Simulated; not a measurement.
## Run report: CdBr$_{2}$, single-point calculation (part 1 of 2)

CdBr$_{2}$ (R-3m, 6 atoms in the cell), computed with DFT, LC-wPBE, plane waves, PAW, no spin polarisation.

The structure derives from a Materials Project entry. The geometry comes from this level: r2scan-rvv10.

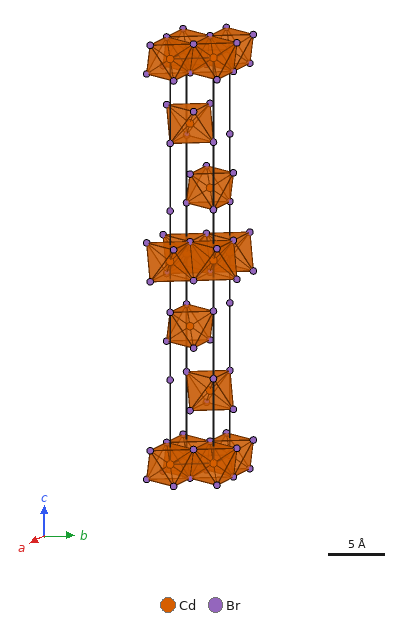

Figure 1. The structure (polyhedral view of the cell 3 times as large as that of the calculation, set on its symmetry axes, seen slightly off an axis; polyhedra are completed across the faces of the cell). An atom can appear more than once, as a periodic image.

Input
```yaml
crystal:
  lattice:
    - [1.9899772206, 1.148913884, 12.5481649545]
    - [-1.9899772206, 1.148913884, 12.5481649545]
    - [0.0, -2.297827768, 12.5481649545]
  atoms:
    - { symbol: Cd, position: [0.0, 0.0, 0.0] }
    - { symbol: Cd, position: [0.5, 0.5, 0.5] }
    - { symbol: Br, position: [0.2082894819, 0.2082894819, 0.2082894819] }
    - { symbol: Br, position: [0.7917105181, 0.7917105181, 0.7917105181] }
    - { symbol: Br, position: [0.6250394934, 0.6250394934, 0.6250394934] }
    - { symbol: Br, position: [0.3749605066, 0.3749605066, 0.3749605066] }
kpoints:
  mp_grid: { grid: [4, 4, 4] }
hamiltonian:
  xc: lc_wpbe
scf:
  occupations: { method: fixed }
  n_extra_bands: 5
output:
  forces: true
  stress: true
  eigenvalues: true
  write_density: true
  write_potential: true
  elf: true
  volumetric_format: npy
```

Run on 4 threads of Arm Neoverse V1, 24 GiB of memory available, shared host.

Launched with:
```bash
dft run input.yaml --threads 4 --pin off --max-ram 5529MiB --backend cpu --events-out ev --progress --plain --runs-dir out
```

What the program printed
```
Warning: output.stress: scf.convergence.dr2_threshold = 1e-7 eV (the SCF's general default) is looser than the 6e-10 eV advised for a printed stress (1e-10 eV for each atom of the cell: 6). What an SCF threshold leaves in a stress goes as its square root, and in the free energy as the threshold itself, and one threshold admits the most on a small cell: of the crystals measured, under no hybrid functional and no lock of the moments, on runs that ended without the residual-converged pass, on stresses that held no estimate of that error, the worst erred by over 100 MPa in a component at 1e-7 eV an atom and by under 5 at 1e-10. Set scf.convergence.dr2_threshold to 6e-10 eV or tighter. The threshold is an SCF's pass mark: one that does not reach it within its budget of iterations ends unconverged, or closes short of it on a stop that the run arms, and scf.convergence.dr2_threshold's page says what that costs each kind of run
Warning: output.stress: scf.exx.energy_threshold = 1e-6 eV is looser than the 6e-8 eV advised for a stress under a hybrid functional (1e-8 eV for each atom of the cell: 6). Every SCF of the exchange loop can meet its threshold on dr2 while the loop round them stops early: no threshold on dr2 bounds what that leaves in the stress. Set scf.exx.energy_threshold to 6e-8 eV or tighter. The threshold is the loop's pass mark: a loop that does not reach it within its budget of cycles ends unconverged, and scf.exx.energy_threshold's page has the law
basis.fft_grid_basis auto: the FFT boxes are laid along the combinations [[1, -1, 0], [0, 1, 0], [0, -1, 1]] of the cell's own vectors, 3.980, 12.757 and 3.980 Å long. The dense box has 27×90×27 points. Along the cell's own vectors, as sized, it would have 90×90×90, 11.11 times as many. Of the 12 symmetry operations that the crystal satisfies within crystal.symmetry.tolerance (time reversal apart; of a slab, those that keep its plane) the dense box along the cell's own vectors carries 12, and the one as laid loses 8 of those. basis.fft_grid_basis: typed keeps the cell's own vectors: state it where this run's energies or levels are differenced outside the engine with another run's, or held beside a run that keeps those vectors. Those combinations have planes normal to reciprocal vector 3, as the cell's own vectors have. Each planar average written beside output.write_density, output.write_potential has a row for each plane of the box: 27. The volumetric files lie along those combinations, not along the cell's own vectors: a cube or XSF file states them, and fields.json those of NumPy files.
scf.n_extra_bands = 5 over 34 filled bands (N_el = 68.0): the run solves 39 bands
Engine: dft, aarch64-unknown-linux-gnu
Pseudopotentials: kind: paw
Pseudopotential: Cd, paw, valence charge 20, recommended cutoff 420 eV (normal), Cd.paw
Pseudopotential: Br, paw, valence charge 7, recommended cutoff 420 eV (normal), Br.paw
Functional definition: LC-wPBE
  parameter omega = 0.4/bohr
  exchange = pbe_x_sr(omega) + exact_x_lr(omega)
  correlation = pbe_c
davidson cushion auto → on  (no smearing: the cushion is to keep the highest requested band from converging to the state above it; pin scf.eigensolver.cushion to override)
Crystal: 6 atoms, lattice volume = 172.134 Å³
Basis set: ecut = 420 eV, 3383 PW (Γ), FFT grids on a1−a2, a2, −a2+a3, exchange–correlation on 54×180×54 points (8 copies of the dense FFT grid, shifted against one another)
Bands: 39, of which v1, the nominal top of the filled ones, is band 34 counted from 1 (33 counted from 0)
Symmetry: 12 space group operations
Space group: R-3m (ITA 166), of the structure as read, at distance tolerance 5.6e-5 Å
k-points: 13 of 64
Non-local potential: Cd, projectors of the file, l = 0: 3, l = 1: 2, l = 2: 2, l = 3: 1
Non-local potential: Br, projectors of the file, l = 0: 2, l = 1: 2, l = 2: 2
PAW form: soft (Blöchl's): semilocal exchange-correlation on the pseudo side does not see the compensation charge
PAW frozen core: Cd, regenerated for the run's functional, and the local potential with it (the file was generated under x = pbe(κ = 0.804, μ = 0.2195149727645171), c = pbe(β = 0.06672455060314922))
PAW frozen core: Br, regenerated for the run's functional, and the local potential with it (the file was generated under x = pbe(κ = 0.804, μ = 0.2195149727645171), c = pbe(β = 0.06672455060314922))
PAW one-centre angular grid: Cd, 590 points (default); XC on 96 Gauss nodes
PAW one-centre angular grid: Br, 110 points (default); XC on 64 Gauss nodes
Initial density: superposition of atomic densities (neutral atoms: chi_scale 0, normalization atom), corrected by the library's trained network
Initial wavefunctions: pseudopotential atomic-orbital guess
Functional: x = pbe(κ = 0.804, μ = 0.2195149727645171), c = pbe(β = 0.06672455060314922), warm-up for x = pbe(κ = 0.804, μ = 0.2195149727645171) + 1 (exact − pbe) at long range (ω = 0.7558904498503081 Å⁻¹), c = pbe(β = 0.06672455060314922)
SCF iter   1: F=—  HF=-27646.802056 eV  |F-HF|=—  |Δ(HF+E_count)|=         —  Δρ=6.93e-4  dr2=8.66e-4  ethr=1.77e-3  ⟨swp⟩=10.2  Hψ=2214  notcnv=0
preconditioner: auto → none  [insulator: Δε(μ)=2.864 eV  Ē_g=11.132 eV  n_scr=44 (ndim 8)  ℏωp=20.4 eV  f_vac=0.086]
SCF iter   2: F=—  HF=-27646.803764 eV  |F-HF|=—  |Δ(HF+E_count)|=   1.71e-3  Δρ=2.89e-4  dr2=2.08e-4  ethr=1.27e-6  ⟨swp⟩=5.9  Hψ=2017  notcnv=0  defer=5
iter 3 solved again at ethr=2.60e-8 eV; its pass at ethr=3.06e-7 eV (dr2=1.77e-5 eV) is discarded
SCF iter   3: F=-27646.803796 eV  HF=-27646.803757 eV  |F-HF|=3.95e-5  |Δ(HF+E_count)|=   7.62e-6  Δρ=1.57e-4  dr2=1.74e-5  ethr=2.60e-8  ⟨swp⟩=2.8  Hψ=2446  notcnv=0  defer=1
SCF 1 stopped early in 3 iterations: F = -27646.803796 eV  dr2 = 1.74e-5
  greatest PAW one-centre occupation: 1.000 electrons in one spin orbital (limit 2), on the Cd atom at site 0 (counted from 0), in its partial waves of l = 0
Initial density: handed on by an earlier stage of this run
Initial wavefunctions: those handed on with the density
Functional: x = pbe(κ = 0.804, μ = 0.2195149727645171) + 1 (exact − pbe) at long range (ω = 0.7558904498503081 Å⁻¹), c = pbe(β = 0.06672455060314922)
Exchange kernel: α = 0.0000 at short range, 1.0000 at long range (ω = 0.7559 Å⁻¹), several ranges, Wigner–Seitz truncation, v(0) = 14486.9909 eV·Å³, q-mesh 4×4×4, nearest image of the exchange supercell L = 15.92 Å, pair-density grid 24×90×24, without the augmentation charges, whose exchange is taken in its separable form by FFT convolution over the k-point mesh (the finest that the files' search goes to), smooth part of the exact exchange by density-matrix convolution
Frozen-core exchange: fock
SCF iter   1: F=—  HF=-27647.541491 eV  |F-HF|=—  |Δ(HF+E_count)|=         —  Δρ=4.42e-3  dr2=4.77e-2  ethr=2.56e-7  ⟨swp⟩=8.4  Hψ=2928  notcnv=0
preconditioner: auto → none  [insulator: Δε(μ)=8.675 eV  Ē_g=18.549 eV  n_scr=44 (ndim 8)  ℏωp=20.4 eV  f_vac=0.086]
SCF iter   2: F=—  HF=-27647.526680 eV  |F-HF|=—  |Δ(HF+E_count)|=   1.48e-2  Δρ=2.14e-3  dr2=6.04e-2  ethr=2.56e-7  ⟨swp⟩=5.3  Hψ=2064  notcnv=0
SCF iter   3: F=—  HF=-27647.715066 eV  |F-HF|=—  |Δ(HF+E_count)|=   1.88e-1  Δρ=2.05e-3  dr2=1.66e-2  ethr=2.56e-7  ⟨swp⟩=5.1  Hψ=2256  notcnv=0
SCF iter   4: F=—  HF=-27647.732264 eV  |F-HF|=—  |Δ(HF+E_count)|=   1.72e-2  Δρ=9.31e-4  dr2=3.52e-3  ethr=2.56e-7  ⟨swp⟩=4.2  Hψ=2017  notcnv=0
SCF iter   5: F=—  HF=-27647.733249 eV  |F-HF|=—  |Δ(HF+E_count)|=   9.85e-4  Δρ=1.27e-4  dr2=1.26e-4  ethr=2.56e-7  ⟨swp⟩=5.0  Hψ=1911  notcnv=0
SCF iter   6: F=-27647.733287 eV  HF=-27647.733336 eV  |F-HF|=4.96e-5  |Δ(HF+E_count)|=   8.72e-5  Δρ=1.07e-4  dr2=6.59e-5  ethr=7.21e-8  ⟨swp⟩=3.6  Hψ=1352  notcnv=0
SCF 2 stopped early in 6 iterations: F = -27647.733287 eV  dr2 = 6.59e-5
  Residual-converged pass: ⟨swp⟩=4.1  Hψ=1811  notcnv=0  max |occ|·‖R‖ = 6.5e-6 eV (tolerance 6.7e-6 eV)  dr2=6.58e-5  dr2_onsite=6.55e-7  max |Δocc| = 0.0e0
  greatest PAW one-centre occupation: 1.001 electrons in one spin orbital (limit 2), on the Cd atom at site 0 (counted from 0), in its partial waves of l = 1
hybrid outer 1: dexx = +3.090e-1 eV, tail = 2.93e-4 eV
Exchange kernel: α = 0.0000 at short range, 1.0000 at long range (ω = 0.7559 Å⁻¹), several ranges, Wigner–Seitz truncation, v(0) = 14486.9909 eV·Å³, q-mesh 4×4×4, nearest image of the exchange supercell L = 15.92 Å, pair-density grid 24×90×24, without the augmentation charges, whose exchange is taken in its separable form by FFT convolution over the k-point mesh (the finest that the files' search goes to), smooth part of the exact exchange by density-matrix convolution
Frozen-core exchange: fock
SCF iter   1: F=—  HF=-27647.735291 eV  |F-HF|=—  |Δ(HF+E_count)|=         —  Δρ=2.83e-5  dr2=2.99e-6  ethr=2.15e-6  ⟨swp⟩=3.0  Hψ=1189  notcnv=0
preconditioner: auto → none  [insulator: Δε(μ)=9.090 eV  Ē_g=18.735 eV  n_scr=44 (ndim 8)  ℏωp=20.4 eV  f_vac=0.089]
SCF iter   2: F=—  HF=-27647.735300 eV  |F-HF|=—  |Δ(HF+E_count)|=   9.25e-6  Δρ=2.43e-5  dr2=2.80e-6  ethr=1.56e-9  ⟨swp⟩=5.0  Hψ=1914  notcnv=0
SCF iter   3: F=—  HF=-27647.735300 eV  |F-HF|=—  |Δ(HF+E_count)|=   1.68e-7  Δρ=7.40e-6  dr2=1.84e-7  ethr=1.56e-9  ⟨swp⟩=4.4  Hψ=1457  notcnv=0
SCF iter   4: F=—  HF=-27647.735300 eV  |F-HF|=—  |Δ(HF+E_count)|=   9.38e-9  Δρ=3.18e-6  dr2=3.36e-8  ethr=1.93e-10  ⟨swp⟩=3.8  Hψ=1247  notcnv=0  defer=4
SCF iter   5: F=—  HF=-27647.735300 eV  |F-HF|=—  |Δ(HF+E_count)|=   2.42e-9  Δρ=1.36e-6  dr2=4.47e-9  ethr=4.44e-11  ⟨swp⟩=4.4  Hψ=1472  notcnv=0  defer=4
SCF iter   6: F=-27647.735300 eV  HF=-27647.735300 eV  |F-HF|=4.07e-10  |Δ(HF+E_count)|=   1.80e-9  Δρ=4.38e-7  dr2=5.43e-10  ethr=6.23e-12  ⟨swp⟩=3.9  Hψ=1356  notcnv=0  defer=6
SCF 3 converged in 6 iterations: F = -27647.735300 eV  dr2 = 5.43e-10
  Residual-converged pass: ⟨swp⟩=3.0  Hψ=1299  notcnv=0  max |occ|·‖R‖ = 7.3e-7 eV (tolerance 7.7e-7 eV)  dr2=5.46e-10  dr2_onsite=1.29e-11  max |Δocc| = 0.0e0
hybrid outer 2: dexx = +1.129e-5 eV, tail = 2.38e-7 eV, Δε = 7.02e-3 eV (about 2.86e-4 eV left of the loop's levels), ΔF = 3.23e-2 eV/Å (tail 5.76e-3)
Exchange kernel: α = 0.0000 at short range, 1.0000 at long range (ω = 0.7559 Å⁻¹), several ranges, Wigner–Seitz truncation, v(0) = 14486.9909 eV·Å³, q-mesh 4×4×4, nearest image of the exchange supercell L = 15.92 Å, pair-density grid 24×90×24, without the augmentation charges, whose exchange is taken in its separable form by FFT convolution over the k-point mesh (the finest that the files' search goes to), smooth part of the exact exchange by density-matrix convolution
Frozen-core exchange: fock
SCF iter   1: F=—  HF=-27647.735302 eV  |F-HF|=—  |Δ(HF+E_count)|=         —  Δρ=2.04e-6  dr2=4.98e-9  ethr=1.75e-9  ⟨swp⟩=3.6  Hψ=1198  notcnv=0
preconditioner: auto → none  [insulator: Δε(μ)=9.092 eV  Ē_g=18.735 eV  n_scr=44 (ndim 8)  ℏωp=20.4 eV  f_vac=0.089]
SCF iter   2: F=-27647.735302 eV  HF=-27647.735302 eV  |F-HF|=7.64e-11  |Δ(HF+E_count)|=   3.02e-9  Δρ=7.28e-7  dr2=3.85e-10  ethr=6.80e-12  ⟨swp⟩=4.5  Hψ=1718  notcnv=0  defer=4
SCF 4 converged in 2 iterations: F = -27647.735302 eV  dr2 = 3.85e-10
  Residual-converged pass: ⟨swp⟩=3.0  Hψ=1201  notcnv=0  max |occ|·‖R‖ = 6.8e-7 eV (tolerance 7.3e-7 eV)  dr2=3.86e-10  dr2_onsite=5.06e-11  max |Δocc| = 0.0e0
```

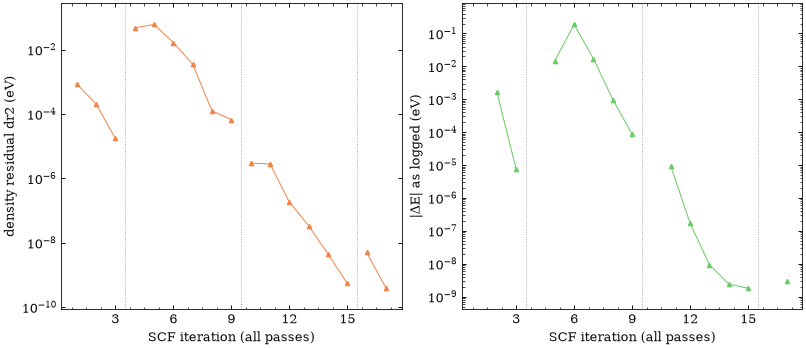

Figure 2. Convergence of the self-consistent field: density residual dr2 and size of the energy change against the SCF iteration. The run starts with a semilocal functional; after that each stretch between dotted lines is one SCF of the hybrid functional between two exact rebuilds of the exchange operator by the outer loop. Early passes are stopped at a loose threshold. The passes take 3, 6, 6 and 2 iterations.

```
hybrid outer 3: dexx = +5.513e-9 eV, tail = 1.18e-9 eV, Δε = 1.09e-4 eV (about 1.12e-5 eV left of the loop's levels), ΔF = 1.01e-4 eV/Å (tail 2.79e-4)
hybrid SCF converged: 3 outer / 14 inner (+3 warm-up), last move |dexx| = 5.51e-9 eV, tail = 1.18e-9 eV
Stability not checked: this state was not tested for a lower state beside it, because the functional holds exact exchange (a hybrid, or Hartree-Fock), whose exchange loop this test does not read (fock_operator; see scf.lower_state_search)
Free energy (F): -27647.735302 eV
Frozen-core exchange: fock
Harris-Foulkes:  -27647.735302 eV  (|F-HF|=7.64e-11)
Internal energy: -27647.735302 eV  (E = F + TS)
E sigma→0 (E₀):  -27647.735302 eV
Fermi energy:    0.631306 eV
```

Time and hardware: the LC-wPBE single point behind this (6 atoms in its input) needed 76 s of wall time on 4 threads of Arm Neoverse V1. The machine was shared, so the time is rough. The program was a development build.
